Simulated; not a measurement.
# C3H9O3Y: one molecule under many settings

How do the results and run time of C3H9O3Y respond when the settings are drawn wide?

Method: the settings change from run to run; program: unnamed code, Gaussian basis.

## (1) The relaxed structure

An earlier PBE0-D4 in a triple-zeta def2 set relaxation fixed the geometry. Y takes a core potential in def2 sets; no spin-orbit term is included.

SMILES `C[O][Y]([O]C)[O]C`, 16 atoms, charge 0, spin multiplicity 1.

Atoms are counted from 1 here; the program's logs count them from 0.

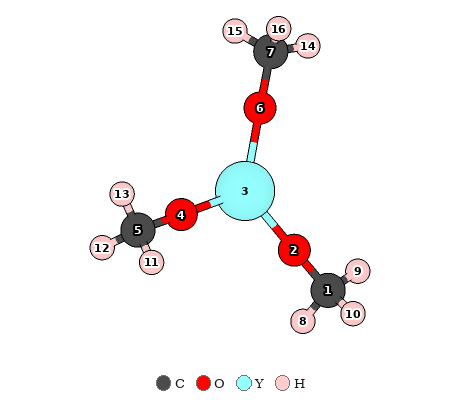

The geometry (carbon dark grey, oxygen red, yttrium light teal, hydrogen pink); atoms are numbered from 1 in the order of the file.

## (2) rPW86-PBE/cc-pVTZ-DK

Set apart from the defaults: charge +1, multiplicity 2, a grid of angular degree 23, high accuracy.

File in.yaml:

```yaml
crystal:
  periodic: [false, false, false]
  atoms:
    - {symbol: C, position_ang: [-3.384288, 0.450619, 0.065477]}
    - {symbol: O, position_ang: [-2.013564, 0.259832, 0.045883]}
    - {symbol: Y, position_ang: [-0.001404, -0.006843, 0.015458]}
    - {symbol: O, position_ang: [0.782386, -1.862983, 0.264365]}
    - {symbol: C, position_ang: [1.327909, -3.124824, 0.424965]}
    - {symbol: O, position_ang: [1.226750, 1.581980, -0.280185]}
    - {symbol: C, position_ang: [2.052106, 2.673798, -0.486214]}
    - {symbol: H, position_ang: [-3.833500, 0.041255, 0.980498]}
    - {symbol: H, position_ang: [-3.645068, 1.516754, 0.017508]}
    - {symbol: H, position_ang: [-3.869945, -0.045828, -0.785526]}
    - {symbol: H, position_ang: [0.808468, -3.869057, -0.193908]}
    - {symbol: H, position_ang: [1.256507, -3.461840, 1.467967]}
    - {symbol: H, position_ang: [2.390103, -3.144823, 0.145131]}
    - {symbol: H, position_ang: [1.473513, 3.592555, -0.653732]}
    - {symbol: H, position_ang: [2.707242, 2.849532, 0.377769]}
    - {symbol: H, position_ang: [2.699884, 2.527374, -1.361155]}
basis:
  gaussian: {orbitals: cc-pVTZ-DK, final_grid: {core_spheres: 8, valence_spheres: 7, degree: 23}}
total_charge: 1
magnetization: {spin_polarized: true, initial_magnetization: 1}
hamiltonian: {xc: {name: rPW86-PBE}}
accuracy: high
```

Command:

```sh
$ dft run in.yaml --threads 2 --pin off --events-out ev --progress --plain --max-ram 22528MiB --backend cuda --devices 0, --max-vram 18GiB
```

Log:

```text
Functional definition: rPW86-PBE
  name "rPW86-PBE"
  cite "Murray, Lee & Langreth, J. Chem. Theory Comput. 5, 2754 (2009) doi:10.1021/ct900365q"
  cite "Perdew, Burke & Ernzerhof, Phys. Rev. Lett. 77, 3865 (1996) doi:10.1103/PhysRevLett.77.3865"
  parent pbe
  exchange = rpw86_x
  correlation = pbe_c
6883 factors; integrals over basis functions are off by at most 8.6e-8 eV
mean field evaluation 1: about -101526.2401 eV, gradient 1.0e2 eV
mean field evaluation 2: about -101190.7464 eV, gradient 2.7e2 eV
mean field evaluation 4: about -101557.6592 eV, gradient 3.3e1 eV
mean field evaluation 8: about -101561.2290 eV, gradient 1.7e1 eV
mean field evaluation 16: about -101563.3498 eV, gradient 5.4e-1 eV
mean field evaluation 32: about -101563.3514 eV, gradient 1.4e-5 eV
mean field evaluation 64: about -101563.2053 eV, gradient 2.3e0 eV
mean field evaluation 96: about -101563.1982 eV, gradient 6.4e-1 eV
mean field -101563.35142256 eV, -3732.3843226671 hartree, gradient 9.1e-8 eV, S^2 0.753487; 10 other end points of the search recorded, 0 dependent functions left out
reference -101563.35145101 eV, -3732.3843237126 hartree; 45, 44 occupied and 338, 339 virtual orbitals, 6883 factors
Total energy: -101563.35145101 eV, -3732.3843237126 hartree
Relativity: scalar
```

It took 37 s on 1 × H100 (card shared with other runs) with 2 threads of AMD EPYC 7R13, shared host; peak host memory 1.7 GiB.

⟨S²⟩ 0.753.

## (3) HSE06/def2-SVP

This run has unrestricted orbitals, a grid of angular degree 47.

Changes to in.yaml since step 2:

```diff
@@ -20,6 +20,5 @@
 basis:
-  gaussian: {orbitals: cc-pVTZ-DK, final_grid: {core_spheres: 8, valence_spheres: 7, degree: 23}}
-total_charge: 1
-magnetization: {spin_polarized: true, initial_magnetization: 1}
-hamiltonian: {xc: {name: rPW86-PBE}}
-accuracy: high
+  gaussian: {orbitals: def2-SVP, final_grid: {core_spheres: 20, valence_spheres: 16, degree: 47}}
+magnetization: {spin_polarized: true, initial_magnetization: 0}
+hamiltonian: {xc: {name: HSE06}}
+output: {forces: true}
```

Command:

```sh
$ dft run in.yaml --threads 2 --pin off --events-out ev --progress --plain --max-ram 22528MiB --backend cpu
```

Log, shortened:

```text
Functional definition: HSE06
  name "HSE06"
  cite "Heyd, Scuseria & Ernzerhof, J. Chem. Phys. 118, 8207 (2003) doi:10.1063/1.1564060"
  cite "Krukau, Vydrov, Izmaylov & Scuseria, J. Chem. Phys. 125, 224106 (2006) doi:10.1063/1.2404663"
  cite "Heyd & Scuseria, J. Chem. Phys. 120, 7274 (2004) doi:10.1063/1.1668634"
  cite "Ernzerhof & Perdew, J. Chem. Phys. 109, 3313 (1998) doi:10.1063/1.476928"
  cite "Perdew, Burke & Ernzerhof, Phys. Rev. Lett. 77, 3865 (1996) doi:10.1103/PhysRevLett.77.3865"
  parent pbe
[...]
  # The whole range is PBE's own exchange, as in plane waves. The composition of these papers is wPBEh.
[...]
1605 factors; integrals over basis functions are off by at most 1.5e-3 eV
141 factors; integrals over basis functions are off by at most 3.8e-6 eV
[...]
Atom 6 at     2.052106     2.673798    -0.486214 Å, force    -0.349753    -0.455989     0.085394 eV/Å
Atom 7 at    -3.833500     0.041255     0.980498 Å, force    -0.169870    -0.095710     0.230332 eV/Å
Atom 8 at    -3.645068     1.516754     0.017508 Å, force    -0.122834     0.275570    -0.011057 eV/Å
Atom 9 at    -3.869945    -0.045828    -0.785526 Å, force    -0.179345    -0.117736    -0.212595 eV/Å
Atom 10 at     0.808468    -3.869057    -0.193908 Å, force    -0.108559    -0.239856    -0.147846 eV/Å
Atom 11 at     1.256507    -3.461840     1.467967 Å, force     0.004116    -0.137252     0.268383 eV/Å
Atom 12 at     2.390103    -3.144823     0.145131 Å, force     0.289731    -0.057764    -0.062962 eV/Å
Atom 13 at     1.473513     3.592555    -0.653732 Å, force    -0.110815     0.276359    -0.050257 eV/Å
Atom 14 at     2.707242     2.849532     0.377769 Å, force     0.199420     0.088863     0.208171 eV/Å
Atom 15 at     2.699884     2.527374    -1.361155 Å, force     0.198066     0.008069    -0.227699 eV/Å
Dipole moment:     0.000239     0.002820     0.004883 e Å
```

Run time: 14 s. Hardware: 2 threads of AMD EPYC 7R13, shared host; peak memory 0.82 GiB.

Largest force 0.581 eV/Å, dipole 0.03 D, ⟨S²⟩ 0.000.

## (4) CAM-B3LYP/cc-pVTZ-DK

Options: charge +1, multiplicity 2, high accuracy.

Changes to in.yaml since step 3:

```diff
@@ -20,5 +20,7 @@
 basis:
-  gaussian: {orbitals: def2-SVP, final_grid: {core_spheres: 20, valence_spheres: 16, degree: 47}}
-magnetization: {spin_polarized: true, initial_magnetization: 0}
-hamiltonian: {xc: {name: HSE06}}
+  gaussian: {orbitals: cc-pVTZ-DK}
+total_charge: 1
+magnetization: {spin_polarized: true, initial_magnetization: 1}
+hamiltonian: {xc: {name: CAM-B3LYP}}
+accuracy: high
 output: {forces: true}
```

Command:

```sh
$ dft run in.yaml --threads 2 --pin off --events-out ev --progress --plain --max-ram 22528MiB --backend cuda --devices 0, --max-vram 18GiB
```

Log:

```text
Functional definition: CAM-B3LYP
  name "CAM-B3LYP"
  cite "Yanai, Tew & Handy, Chem. Phys. Lett. 393, 51 (2004) doi:10.1016/j.cplett.2004.06.011"
  cite "Iikura, Tsuneda, Yanai & Hirao, J. Chem. Phys. 115, 3540 (2001) doi:10.1063/1.1383587"
  cite "Becke, Phys. Rev. A 38, 3098 (1988) doi:10.1103/PhysRevA.38.3098"
  cite "Lee, Yang & Parr, Phys. Rev. B 37, 785 (1988) doi:10.1103/PhysRevB.37.785"
  cite "Vosko, Wilk & Nusair, Can. J. Phys. 58, 1200 (1980) doi:10.1139/p80-159"
  parameter alpha = 0.19
  parameter beta = 0.46
  parameter omega = 0.33/bohr
  parameter ac = 0.81
  # Exact exchange under (alpha + beta erf(omega r))/r, Becke's under what is left of 1/r.
  exchange = (1 - alpha - beta)*b88_x + beta*b88_x_sr(omega) + alpha*exact_x + beta*exact_x_lr(omega)
  correlation = (1 - ac)*vwn5_c + ac*lyp_c
6883 factors; integrals over basis functions are off by at most 8.6e-8 eV
968 factors; integrals over basis functions are off by at most 2.8e-9 eV
mean field evaluation 1: about -101491.7967 eV, gradient 8.1e1 eV
mean field evaluation 2: about -101452.9950 eV, gradient 1.3e2 eV
mean field evaluation 4: about -101514.8669 eV, gradient 4.6e0 eV
mean field evaluation 8: about -101515.0928 eV, gradient 1.1e0 eV
mean field evaluation 16: about -101515.1015 eV, gradient 1.2e-2 eV
mean field evaluation 32: about -101515.2167 eV, gradient 1.2e0 eV
mean field evaluation 64: about -101515.0557 eV, gradient 6.9e-1 eV
mean field -101515.23850922 eV, -3730.6162057138 hartree, gradient 1.6e-8 eV, S^2 0.769978; 6 other end points of the search recorded, 0 dependent functions left out
the calculation of the forces begins
reference -101515.23854159 eV, -3730.6162069033 hartree; 45, 44 occupied and 338, 339 virtual orbitals, 6883 factors
Total energy: -101515.23854159 eV, -3730.6162069033 hartree
Relativity: scalar
Atom 0 at    -3.384288     0.450619     0.065477 Å, force    -0.687317    -0.516949    -0.089605 eV/Å
Atom 1 at    -2.013564     0.259832     0.045883 Å, force    -0.364805     0.174069     0.027639 eV/Å
Atom 2 at    -0.001404    -0.006843     0.015458 Å, force     0.002818     0.073356     0.000127 eV/Å
Atom 3 at     0.782386    -1.862983     0.264365 Å, force     0.268456    -0.380845    -0.051195 eV/Å
Atom 4 at     1.327909    -3.124824     0.424965 Å, force    -0.193126    -0.672530     0.525376 eV/Å
Atom 5 at     1.226750     1.581980    -0.280185 Å, force     0.099050     0.343144    -0.078063 eV/Å
Atom 6 at     2.052106     2.673798    -0.486214 Å, force     0.852992     0.140461     0.023883 eV/Å
Atom 7 at    -3.833500     0.041255     0.980498 Å, force     0.223998     0.200521    -0.013481 eV/Å
Atom 8 at    -3.645068     1.516754     0.017508 Å, force     0.187508     0.005676     0.038992 eV/Å
Atom 9 at    -3.869945    -0.045828    -0.785526 Å, force     0.223513     0.186482     0.042256 eV/Å
Atom 10 at     0.808468    -3.869057    -0.193908 Å, force     0.114453     0.245760    -0.128989 eV/Å
Atom 11 at     1.256507    -3.461840     1.467967 Å, force     0.066302     0.223400    -0.171691 eV/Å
Atom 12 at     2.390103    -3.144823     0.145131 Å, force    -0.075902     0.158138    -0.120499 eV/Å
Atom 13 at     1.473513     3.592555    -0.653732 Å, force    -0.131652    -0.132243     0.007540 eV/Å
Atom 14 at     2.707242     2.849532     0.377769 Å, force    -0.291074    -0.031910    -0.034684 eV/Å
Atom 15 at     2.699884     2.527374    -1.361155 Å, force    -0.295214    -0.016529     0.022391 eV/Å
Dipole moment:    -0.000009     0.001863    -0.005646 e Å
```

Run time: 52 s. Hardware: 1 × H100 (card shared with other runs) with 2 threads of AMD EPYC 7R13, shared host; peak host memory 1.9 GiB.

Largest force 0.875 eV/Å, ⟨S²⟩ 0.770.

## (5) CCSD(T)/def2-mTZVP

Changes to in.yaml since step 4:

```diff
@@ -20,7 +20,4 @@
 basis:
-  gaussian: {orbitals: cc-pVTZ-DK}
-total_charge: 1
-magnetization: {spin_polarized: true, initial_magnetization: 1}
-hamiltonian: {xc: {name: CAM-B3LYP}}
-accuracy: high
-output: {forces: true}
+  gaussian: {orbitals: def2-mTZVP}
+hamiltonian: {xc: {name: HF}}
+correlation: {method: ccsd_t}
```

Launched as before.

Log, shortened:

```text
Functional definition: HF
  name "HF"
  cite "Fock, Z. Phys. 61, 126 (1930) doi:10.1007/BF01340294"
  parent pbe
[...]
1888 factors; integrals over basis functions are off by at most 1.1e-3 eV
[...]
mean field -10383.42669607 eV, -381.5838929411 hartree, gradient 2.0e-6 eV, S^2 0.000000; 0 other end points of the search recorded, 0 dependent functions left out
6 core orbitals not correlated: weight in the atoms' cores, before any rotation towards them, 1.000 or more for the frozen orbitals, at most 0.000 for the correlated occupied ones
reference -10383.42669607 eV, -381.5838929411 hartree; 25, 25 occupied and 158, 158 virtual orbitals, 1888 factors
second order -33.52108363 eV of doubles, -0.00000000 eV of singles
cycle   1  -33.42916269 eV  change    9.2e-2 eV  update   1.6e-1
[...]
cycle   9  -34.62175957 eV  change   -3.1e-5 eV  update   3.8e-5
perturbative correction -1.14344578 eV, -0.0420208574 hartree
Total energy: -10419.19190142 eV, -382.8982399951 hartree
```

Run time: 4.7 s. Hardware: 1 × H100 (card shared with other runs) with 2 threads of AMD EPYC 7R13, shared host; peak host memory 0.83 GiB.

T1 0.016.

## (6) PBE0/STO-3G

Set apart from the defaults: unrestricted orbitals, D3(BJ) dispersion.

Changes to in.yaml since step 5:

```diff
@@ -20,4 +20,5 @@
 basis:
-  gaussian: {orbitals: def2-mTZVP}
-hamiltonian: {xc: {name: HF}}
-correlation: {method: ccsd_t}
+  gaussian: {orbitals: STO-3G}
+magnetization: {spin_polarized: true, initial_magnetization: 0}
+hamiltonian: {xc: {name: PBE0}, dispersion: d3bj}
+output: {forces: true}
```

Command:

```sh
$ dft run in.yaml --threads 2 --pin off --events-out ev --progress --plain --max-ram 22528MiB --backend cpu
```

Log, shortened:

```text
Functional definition: PBE0
  name "PBE0"
  cite "Adamo & Barone, J. Chem. Phys. 110, 6158 (1999) doi:10.1063/1.478522"
  cite "Perdew, Burke & Ernzerhof, Phys. Rev. Lett. 77, 3865 (1996) doi:10.1103/PhysRevLett.77.3865"
  parent pbe
[...]
882 factors; integrals over basis functions are off by at most 1.2e-4 eV
[...]
mean field -99036.93611971 eV, -3639.5402727529 hartree, gradient 2.1e-5 eV, S^2 0.000000; 0 other end points of the search recorded, 0 dependent functions left out
[...]
reference -99036.93615074 eV, -3639.5402738932 hartree; 45, 45 occupied and 21, 21 virtual orbitals, 882 factors
Total energy: -99037.16655625 eV, -3639.5487411396 hartree
Atom 0 at    -3.384288     0.450619     0.065477 Å, force    -1.328352     0.172544     0.017311 eV/Å
Atom 1 at    -2.013564     0.259832     0.045883 Å, force     2.503126    -0.357318    -0.039206 eV/Å
[...]
Atom 6 at     2.052106     2.673798    -0.486214 Å, force     0.811054     1.049945    -0.196522 eV/Å
Atom 7 at    -3.833500     0.041255     0.980498 Å, force    -0.263181    -0.151244     0.386388 eV/Å
Atom 8 at    -3.645068     1.516754     0.017508 Å, force    -0.203144     0.463525    -0.016465 eV/Å
Atom 9 at    -3.869945    -0.045828    -0.785526 Å, force    -0.273431    -0.189629    -0.355280 eV/Å
Atom 10 at     0.808468    -3.869057    -0.193908 Å, force    -0.178818    -0.383610    -0.256099 eV/Å
Atom 11 at     1.256507    -3.461840     1.467967 Å, force     0.003379    -0.202464     0.440834 eV/Å
Atom 12 at     2.390103    -3.144823     0.145131 Å, force     0.483189    -0.094362    -0.110956 eV/Å
Atom 13 at     1.473513     3.592555    -0.653732 Å, force    -0.188114     0.461655    -0.085081 eV/Å
Atom 14 at     2.707242     2.849532     0.377769 Å, force     0.311043     0.136656     0.350916 eV/Å
Atom 15 at     2.699884     2.527374    -1.361155 Å, force     0.309218     0.003063    -0.380069 eV/Å
Dipole moment:     0.000200     0.000643     0.004838 e Å
```

It took 4.2 s on 2 threads of AMD EPYC 7R13, shared host.

Largest force 2.529 eV/Å, dipole 0.02 D, ⟨S²⟩ 0.000.

[end of part 1 of 2]
